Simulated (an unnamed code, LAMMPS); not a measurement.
# An extra electron or hole in amorphous 29Ga2O3-71GeO2 (mol %) (86 atoms)

Does an extra electron or hole in amorphous 29Ga2O3-71GeO2 (mol %) (86 atoms) stay spread out, or do the atoms trap it?

Main program and level: unnamed code; Kohn-Sham DFT, r2SCAN, PAW (set soft_1), plane waves.

## (1) The starting structure

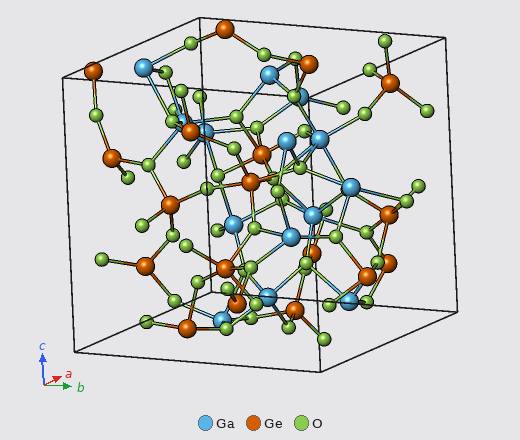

The cell as given, from a free direction (gallium blue, germanium orange, oxygen green). Some periodic images of atoms are drawn too.

The cell holds 86 atoms: 14 Ga, 17 Ge and 55 O. Cell: a = 10.359 Å, b = 10.359 Å, c = 10.359 Å, α = 90.0°, β = 90.0°, γ = 90.0°. 86 atoms (14 Fe, 17 Ge, 55 O) placed at random at 4.41 g/cm³, melted at 5000 K for 10 ps at fixed volume with the Morse and Coulomb pair potential with partial charges (Pedone, Malavasi, Menziani, Cormack and Segre, J. Phys. Chem. B 110, 11780 (2006)). Quenched from 5000 K to 300 K at 100 K/ps and fixed volume, held 5 ps, then minimised at fixed cell. Then Fe was replaced by Ga and the cell scaled by 1.006 (the potential has no terms for the new elements, so the cell is a start for a DFT relaxation).

Limits known from the start: The quench rate of 100 K/ps is orders of magnitude faster than experiment, which tends to freeze in extra defects. The starting topology of bonds comes from the classical model, and needn't be the one that DFT or experiment would give. The Brillouin zone is sampled at Γ only, in a cell whose shortest periodic width is 10 Å.

## (2) Single point at the start

The forces at the start show how far the geometry lies from a minimum of this functional.

input.yaml

```yaml
crystal:
  lattice:
    - [10.35908, 0.0, 0.0]
    - [0.0, 10.35908, 0.0]
    - [0.0, 0.0, 10.35908]
  atoms:
    - { symbol: Ga, position: [0.21928, 0.44613, 0.78366] }
    - { symbol: Ga, position: [0.57541, 0.00586, 0.90982] }
    - { symbol: Ga, position: [0.27487, 0.51559, 0.44184] }
    - { symbol: Ga, position: [0.19606, 0.49704, 0.10774] }
    - { symbol: Ga, position: [0.89331, 0.39545, 0.25234] }
    - { symbol: Ga, position: [0.63789, 0.76675, 0.10173] }
    - { symbol: Ga, position: [0.94109, 0.62176, 0.43948] }
    - { symbol: Ga, position: [0.43841, 0.71408, 0.88573] }
    - { symbol: Ga, position: [0.97679, 0.34816, 0.57909] }
    - { symbol: Ga, position: [0.64686, 0.4772, 0.9025] }
    - { symbol: Ga, position: [0.57154, 0.67253, 0.42115] }
    - { symbol: Ga, position: [0.47374, 0.52902, 0.13511] }
    - { symbol: Ga, position: [0.75258, 0.61043, 0.65478] }
    - { symbol: Ga, position: [0.45944, 0.22332, 0.75009] }
    - { symbol: Ge, position: [0.79119, 0.85739, 0.38933] }
    - { symbol: Ge, position: [0.15279, 0.0401, 0.9932] }
    - { symbol: Ge, position: [0.65275, 0.25906, 0.18019] }
    - { symbol: Ge, position: [0.38802, 0.19622, 0.46526] }
    - { symbol: Ge, position: [0.36996, 0.25366, 0.02344] }
    - { symbol: Ge, position: [0.92681, 0.68047, 0.12195] }
    - { symbol: Ge, position: [0.86787, 0.17788, 0.99853] }
    - { symbol: Ge, position: [0.23857, 0.77138, 0.15632] }
    - { symbol: Ge, position: [0.11777, 0.23789, 0.3046] }
    - { symbol: Ge, position: [0.53415, 0.98966, 0.27835] }
    - { symbol: Ge, position: [0.85089, 0.85188, 0.85496] }
    - { symbol: Ge, position: [0.11805, 0.91933, 0.40076] }
    - { symbol: Ge, position: [0.68773, 0.3579, 0.49475] }
    - { symbol: Ge, position: [0.76129, 0.08015, 0.64207] }
    - { symbol: Ge, position: [0.18306, 0.08317, 0.6724] }
    - { symbol: Ge, position: [0.94919, 0.46738, 0.87478] }
    - { symbol: Ge, position: [0.46076, 0.53783, 0.6578] }
    - { symbol: O, position: [0.90067, 0.57441, 0.26521] }
    - { symbol: O, position: [0.80302, 0.79539, 0.20907] }
    - { symbol: O, position: [0.15328, 0.9643, 0.55586] }
    - { symbol: O, position: [0.03656, 0.45963, 0.71981] }
    - { symbol: O, position: [0.41922, 0.05954, 0.37377] }
    - { symbol: O, position: [0.78682, 0.98501, 0.50445] }
    - { symbol: O, position: [0.93757, 0.78853, 0.98515] }
    - { symbol: O, position: [0.51684, 0.90695, 0.1357] }
    - { symbol: O, position: [0.92215, 0.30177, 0.90356] }
    - { symbol: O, position: [0.71549, 0.12297, 0.97698] }
    - { symbol: O, position: [0.53307, 0.39908, 0.76996] }
    - { symbol: O, position: [0.99046, 0.07137, 0.01929] }
    - { symbol: O, position: [0.53651, 0.2649, 0.49751] }
    - { symbol: O, position: [0.84696, 0.99943, 0.76633] }
    - { symbol: O, position: [0.25956, 0.27459, 0.38931] }
    - { symbol: O, position: [0.44804, 0.88564, 0.85757] }
    - { symbol: O, position: [0.10099, 0.54782, 0.46159] }
    - { symbol: O, position: [0.28923, 0.28907, 0.84018] }
    - { symbol: O, position: [0.57565, 0.62583, 0.98881] }
    - { symbol: O, position: [0.34399, 0.68228, 0.06502] }
    - { symbol: O, position: [0.169, 0.03465, 0.82856] }
    - { symbol: O, position: [0.20399, 0.90464, 0.06887] }
    - { symbol: O, position: [0.98419, 0.29701, 0.39186] }
    - { symbol: O, position: [0.84146, 0.47423, 0.52202] }
    - { symbol: O, position: [0.7021, 0.85538, 0.93728] }
    - { symbol: O, position: [0.57716, 0.63255, 0.24476] }
    - { symbol: O, position: [0.57873, 0.64845, 0.72587] }
    - { symbol: O, position: [0.11017, 0.49384, 0.94198] }
    - { symbol: O, position: [0.32163, 0.52627, 0.26654] }
    - { symbol: O, position: [0.35789, 0.42014, 0.0382] }
    - { symbol: O, position: [0.23474, 0.16628, 0.07128] }
    - { symbol: O, position: [0.10017, 0.66941, 0.15207] }
    - { symbol: O, position: [0.33331, 0.42661, 0.60171] }
    - { symbol: O, position: [0.87668, 0.5486, 0.01985] }
    - { symbol: O, position: [0.8363, 0.25831, 0.14443] }
    - { symbol: O, position: [0.10202, 0.07001, 0.32085] }
    - { symbol: O, position: [0.47566, 0.24485, 0.1692] }
    - { symbol: O, position: [0.85802, 0.73875, 0.73411] }
    - { symbol: O, position: [0.7024, 0.35651, 0.32405] }
    - { symbol: O, position: [0.60263, 0.50052, 0.53737] }
    - { symbol: O, position: [0.60942, 0.09309, 0.7141] }
    - { symbol: O, position: [0.61113, 0.86514, 0.36598] }
    - { symbol: O, position: [0.63378, 0.38893, 0.06436] }
    - { symbol: O, position: [0.07749, 0.20518, 0.63423] }
    - { symbol: O, position: [0.79288, 0.48984, 0.79443] }
    - { symbol: O, position: [0.09354, 0.36443, 0.19313] }
    - { symbol: O, position: [0.65637, 0.10066, 0.25131] }
    - { symbol: O, position: [0.41158, 0.64038, 0.51248] }
    - { symbol: O, position: [0.33614, 0.1439, 0.61885] }
    - { symbol: O, position: [0.76209, 0.71005, 0.47741] }
    - { symbol: O, position: [0.9712, 0.82917, 0.39796] }
    - { symbol: O, position: [0.22831, 0.82553, 0.31456] }
    - { symbol: O, position: [0.7817, 0.24251, 0.5886] }
    - { symbol: O, position: [0.46556, 0.15642, 0.92846] }
    - { symbol: O, position: [0.34576, 0.58772, 0.78455] }
kpoints:
  mp_grid: { grid: [1, 1, 1] }
hamiltonian:
  xc: r2scan
  pseudopotentials: { kind: paw, paw: { folder: soft_1 } }
scf:
  occupations: { method: fermi_dirac, width: 0.05 }
output:
  forces: true
```

Command:

```bash
> dft run input.yaml --threads 4 --pin off --max-ram 8192MiB --backend cpu --events-out ev --progress --plain --runs-dir out
```

What it wrote:

```text
Engine: dft, x86_64-unknown-linux-gnu
Pseudopotentials: kind: paw
Pseudopotential: Ga, paw, valence charge 13, recommended cutoff 500 eV (meta_gga), soft_1/Ga.paw
Pseudopotential: Ge, paw, valence charge 14, recommended cutoff 500 eV (meta_gga), soft_1/Ge.paw
Pseudopotential: O, paw, valence charge 6, recommended cutoff 500 eV (meta_gga), soft_1/O.paw
[... 6 lines on functional and potentials left out ...]
Crystal: 86 atoms, lattice volume = 1111.638 Å³
Basis set: ecut = 500 eV, 28257 PW (Γ), exchange–correlation on 320×320×320 points (64 copies of the dense FFT grid, shifted against one another)
Bands: 461, of which v1, the nominal top of the filled ones, is band 375 counted from 1 (374 counted from 0)
Symmetry: 1 space group operations
Space group: P1 (ITA 1), of the structure as read, at distance tolerance 1.0e-4 Å
k-points: 1
[... 10 lines on functional and potentials left out ...]
Initial density: superposition of atomic densities (chi_scale 0.1, normalization cell, long waves kept (reshape's long-wave potential 0.70 eV rms))
Initial wavefunctions: pseudopotential atomic-orbital guess
Functional: x = r2scan, c = r2scan; τ floored in thin density (d = 2e-4 eV/Å³)
SCF iter   1: F=—  HF=-157506.879574 eV  |F-HF|=—  |Δ(HF+E_count)|=         —  Δρ=1.13e-1  dr2=8.86e1  dr2_τ=7.38e0  ethr=3.10e-3  ⟨swp⟩=5.0  Hψ=1756  notcnv=0  defer=42
preconditioner: auto → Resta (q_TF=auto, 2.555 Å⁻¹)  ε∞=3.0  [insulator: Δε(μ)=1.866 eV  Ē_g=21.323 eV  σ=0.050 eV  W_gap=1.00  n_scr=304 (ndim 8)  ℏωp=30.5 eV  f_vac=0.101  D(μ)=0.00/eV (n_scr^D=0)  ε∞_Penn≈3.0]
SCF iter   2: F=—  HF=-157487.415883 eV  |F-HF|=—  |Δ(HF+E_count)|=    1.95e1  Δρ=5.14e-2  dr2=1.55e1  dr2_τ=1.03e0  ethr=3.10e-3  ⟨swp⟩=2.0  Hψ=825  notcnv=0  defer=81
SCF iter   3: F=—  HF=-157485.622707 eV  |F-HF|=—  |Δ(HF+E_count)|=    1.79e0  Δρ=1.58e-2  dr2=2.36e0  dr2_τ=1.78e-1  ethr=2.06e-3  ⟨swp⟩=4.0  Hψ=706  notcnv=0  defer=54
automatic band count: iteration 3 solves 434 bands in place of 461: the levels show a gap, and the empty bands left out lie too high to hold charge; the band table lists the bands solved (type scf.n_extra_bands for more)
SCF iter   4: F=—  HF=-157485.366854 eV  |F-HF|=—  |Δ(HF+E_count)|=   2.56e-1  Δρ=4.67e-3  dr2=1.73e-1  dr2_τ=1.57e-2  ethr=3.14e-4  ⟨swp⟩=3.0  Hψ=758  notcnv=0  defer=53
SCF iter   5: F=—  HF=-157485.438300 eV  |F-HF|=—  |Δ(HF+E_count)|=   7.14e-2  Δρ=2.73e-3  dr2=6.52e-2  dr2_τ=6.75e-3  ethr=2.31e-5  ⟨swp⟩=3.0  Hψ=761  notcnv=0  defer=53
SCF iter   6: F=—  HF=-157485.443575 eV  |F-HF|=—  |Δ(HF+E_count)|=   5.27e-3  Δρ=6.42e-4  dr2=4.70e-3  dr2_τ=4.14e-4  ethr=8.69e-6  ⟨swp⟩=2.0  Hψ=667  notcnv=0  defer=53
SCF iter   7: F=—  HF=-157485.443633 eV  |F-HF|=—  |Δ(HF+E_count)|=   5.83e-5  Δρ=2.29e-4  dr2=7.21e-4  dr2_τ=4.17e-5  ethr=6.27e-7  ⟨swp⟩=2.0  Hψ=756  notcnv=0  defer=53
SCF iter   8: F=—  HF=-157485.444563 eV  |F-HF|=—  |Δ(HF+E_count)|=   9.30e-4  Δρ=1.12e-4  dr2=1.77e-4  dr2_τ=1.02e-5  ethr=9.62e-8  ⟨swp⟩=2.0  Hψ=744  notcnv=0  defer=53
SCF iter   9: F=—  HF=-157485.444771 eV  |F-HF|=—  |Δ(HF+E_count)|=   2.08e-4  Δρ=9.51e-5  dr2=9.03e-5  dr2_τ=8.58e-6  ethr=2.36e-8  ⟨swp⟩=2.0  Hψ=756  notcnv=0  defer=53
SCF iter  10: F=—  HF=-157485.443082 eV  |F-HF|=—  |Δ(HF+E_count)|=   1.69e-3  Δρ=1.78e-5  dr2=5.43e-6  dr2_τ=2.37e-7  ethr=1.20e-8  ⟨swp⟩=2.0  Hψ=756  notcnv=0  defer=53
SCF iter  11: F=—  HF=-157485.443095 eV  |F-HF|=—  |Δ(HF+E_count)|=   1.30e-5  Δρ=1.40e-5  dr2=2.21e-6  dr2_τ=1.47e-7  ethr=7.24e-10  ⟨swp⟩=2.0  Hψ=643  notcnv=0  defer=53
SCF iter  12: F=—  HF=-157485.443097 eV  |F-HF|=—  |Δ(HF+E_count)|=   2.58e-6  Δρ=7.73e-6  dr2=6.16e-7  dr2_τ=5.74e-8  ethr=2.94e-10  ⟨swp⟩=2.0  Hψ=706  notcnv=0  defer=53
SCF iter  13: F=-157485.443098 eV  HF=-157485.443098 eV  |F-HF|=6.35e-8  |Δ(HF+E_count)|=   2.70e-7  Δρ=1.96e-6  dr2=4.99e-8  dr2_τ=3.48e-9  ethr=1.33e-11  ⟨swp⟩=3.0  Hψ=1556  notcnv=0
SCF 1 converged in 13 iterations: F = -157485.443098 eV  dr2 = 4.99e-8
  greatest PAW one-centre occupation: 0.999 electrons in one spin orbital (limit 2), on the Ge atom at site 30 (counted from 0), in its partial waves of l = 2
SCF converged after 13 iterations
Free energy (F): -157485.443098 eV
Harris-Foulkes:  -157485.443098 eV  (|F-HF|=6.35e-8)
Internal energy: -157485.443091 eV  (E = F + TS)
E sigma→0 (E₀):  -157485.443094 eV
Entropy (-TS):   -0.000006 eV (-0.000 meV/atom)
Fermi energy:    6.162873 eV
--- Per-component energies (eV) ---
  E_band       = -5458.487382
  E_kinetic    = 12433.369676
  E_local      = -93114.736752  (includes V_loc(G=0)·N_el)
  E_nonlocal   = 5540.340396
  E_hartree    = 45395.057998
  E_xc         = -5748.773671
  E_vxc        = -7488.142606  (∫ρ·V_xc dr)
  E_paw        = -71922.857896  (= ΣΔE_a)
  E_vpaw       = -14082.294311  (= ΣTr[D̂ρ^β])
  E_aug_tail   = 0.015304  (compensation charges beyond the density's cutoff)
  E_vtau       = 462.859750  (kinetic-family band-sum trace: ∫τ·v_τ [+ j·A + Jᵃ·Aᵃ] dr)
  E_ewald      = -50038.500539
  E_core_change = -29.357608  (= ΣΔE_core)
  E_smearing   = -0.000006  (= −TS)
  E_closure    = 0.000000  (closes the sum)
  Σ components = -157485.443098   (vs F -157485.443098, Δ=0.00e0)
--- Forces (eV/Å), atoms counted from 1 ---
  atom   1  Ga     0.09435565    -0.34620237     0.60005965
  atom   2  Ga     0.70952707    -0.53398659    -0.24599903
  atom   3  Ga     0.42045738     0.58773474     0.05440751
  atom   4  Ga    -0.13059317    -0.65934436     0.31954934
  atom   5  Ga     0.57107786    -0.81356230    -0.03150301
  atom   6  Ga     0.28318415     0.90010825     0.51186408
  atom   7  Ga     0.76617297    -0.65742441    -0.91195285
  atom   8  Ga     0.20268306     0.43899469    -0.68837435
  atom   9  Ga     0.62802788    -0.62363955     0.03287034
  atom  10  Ga     0.00971560    -0.88937842    -0.19413673
  atom  11  Ga    -0.85624658    -0.43821629    -0.64125353
  atom  12  Ga    -0.13268635    -0.16515482     0.77050832
  atom  13  Ga    -0.59059344     0.76101531     1.80331771
  atom  14  Ga     0.09319183     1.01913205     1.26005518
[...]
atom  85  O      1.39591157    -1.37765503    -2.39155778
  atom  86  O     -0.44001735     0.70569425     0.86083200
  max |Σ_I F_I| component: 9.32e-5 eV/Å
```

It took 52 s on 4 threads of AMD EPYC 7R43, shared host; peak memory 3.4 GiB; 3.3 min of CPU time.

In the SCF lines HF is the Harris–Foulkes energy and dr2 the Hartree energy of the density residual, in eV; the loop may stop once dr2 is under the threshold and the program's other checks hold. Hψ counts applications of the Hamiltonian.

The r.m.s. force at the start is 0.78 eV/Å.

(Continued in part 2 of 4.)

[Logs are printed without paths, hosts, clocks, repeated set-up lines and the standing remarks that a program may print on its own settings, such as how far it seeks lower states.]

[Hosts, paths, dates, database ids (printed as entryN), source tags and the programs' standing remarks are cut or masked in the printed files.]
